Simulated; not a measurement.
# SrMg (P-6m2): comparison of functionals at one structure from a Python script

The task is a comparison of functionals at one structure, for SrMg (P-6m2).

Program: the Python package of the program. The levels of theory stand in the script. These are calculated values, not measurements.

### 1 Starting point

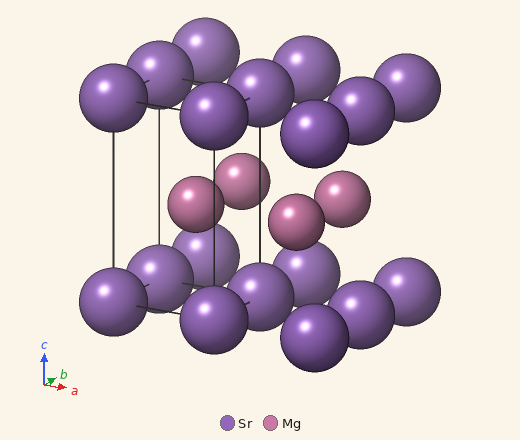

The starting structure, viewed slightly off an axis; strontium purple, magnesium pink. 2×2×1 cells are drawn. Atoms on cell faces are repeated.

No structure file is read: the coordinates are typed or built in the script.

### 2 The script

xc.py

```python
'''One structure of SrMg under several functionals.'''

import dft as az

srmg = (
    az.Lattice.of((4.05167434, 0.0, 0.0), (-2.02583717, 3.5088529, 0.0), (0.0, 0.0, 5.58938))
    .atom('Sr', (0.0, 0.0, 0.0))
    .atom('Mg', (2 / 3, 1 / 3, 0.5))
)

setup = (
    srmg.calculation()
    .pseudopotentials('paw')
    .kpoints(spacing=0.26)
    .occupations('fermi_dirac', width=0.1)
    .stress()
)

rows = []
for value in ['blyp', 'lda', 'pbesol']:
    data = setup.functional(value).run().report
    rows.append((value, data['free_energy_ev'] / len(data['lattice']['sites']), data['n_iterations'], sum(data['stress_gpa'][i][i] for i in range(3)) / 3, data['n_kpoints']))

print('  functional   F/atom (eV)    iterations       P (GPa)      k-points')
for row in rows:
    print(f'{str(row[0]):>12s}  {row[1]:12.5f}  {row[2]:12d}  {row[3]:12.3f}  {row[4]:12d}')
```

### 3 The calls as engine input

The engine receives this input (first run):

```yaml
crystal:
  lattice:
    - [4.05167434, 0.0, 0.0]
    - [-2.02583717, 3.5088529, 0.0]
    - [0.0, 0.0, 5.58938]
  atoms:
    - { symbol: Sr, position: [0.0, 0.0, 0.0] }
    - { symbol: Mg, position: [0.6666666666666666, 0.3333333333333333, 0.5] }
kpoints:
  mp_grid:
    kspacing: 0.26
hamiltonian:
  xc: blyp
  pseudopotentials:
    kind: paw
scf:
  occupations:
    method: fermi_dirac
    width: 0.1
output:
  stress: true
```

### 4 The run

Run with:

```bash
> python xc.py
```

Log:

```text
DeckWarning: basis.ecutwfc = 420 eV, auto-derived from the records' recommended cutoffs: set by Sr (normal level)
  functional   F/atom (eV)    iterations       P (GPa)      k-points
        blyp   -2741.64204             7         0.861            24
         lda   -2672.84015             7        -1.441            24
      pbesol   -2702.01661             6        -0.635            24
```

(Warnings from the package without file and line.)

Wall time 6.5 s (1 thread of Arm Neoverse V2, shared host); peak memory 0.37 GiB.

### 5 Inputs of later runs

The engine's inputs for the other runs:

Run 2, against run 1:

```diff
@@ -13 +13 @@
-  xc: blyp
+  xc: lda
```

Run 3, against run 1:

```diff
@@ -13 +13 @@
-  xc: blyp
+  xc: pbesol
```

Lines on the test bed's own set-up are left out of the output.

### 6 What each run gave

The 3 runs, in the order started:

| run | functional | energy (eV/atom) | pressure (GPa) | SCF cycles | CPU time (s) |
| --- | --- | --- | --- | --- | --- |
| 1 | blyp | -2741.6420 | 0.86 | 7 | 2.1 |
| 2 | lda | -2672.8402 | -1.44 | 7 | 1.9 |
| 3 | pbesol | -2702.0166 | -0.64 | 6 | 1.9 |

Energies are free energies F = E - TS of the smeared occupations. Totals hang on method, basis and potentials, so only like runs compare.

### 7 Results

```
             quantity                         value
        runs compared                             3
pressure at this cell  -1.4 (lda) to 0.9 GPa (blyp)
```

In words: From lowest to highest: LDA (-1.4 GPa), PBEsol (-0.6 GPa) and BLYP (0.9 GPa). At a fixed cell a lower pressure usually means a smaller equilibrium volume, so LDA prefers the smallest cell and BLYP the largest. Caveats:
- The mesh is modest for a metal, so energies can be off by several to tens of meV an atom and pressures by half a GPa or more; differences at equal mesh fare better.
- Pressure is positive in compression.
- This cell is a computed structure, which may not be the phase found in nature.
- Total energies of different functionals can't be compared; pressures, moments and gaps at this one structure can.
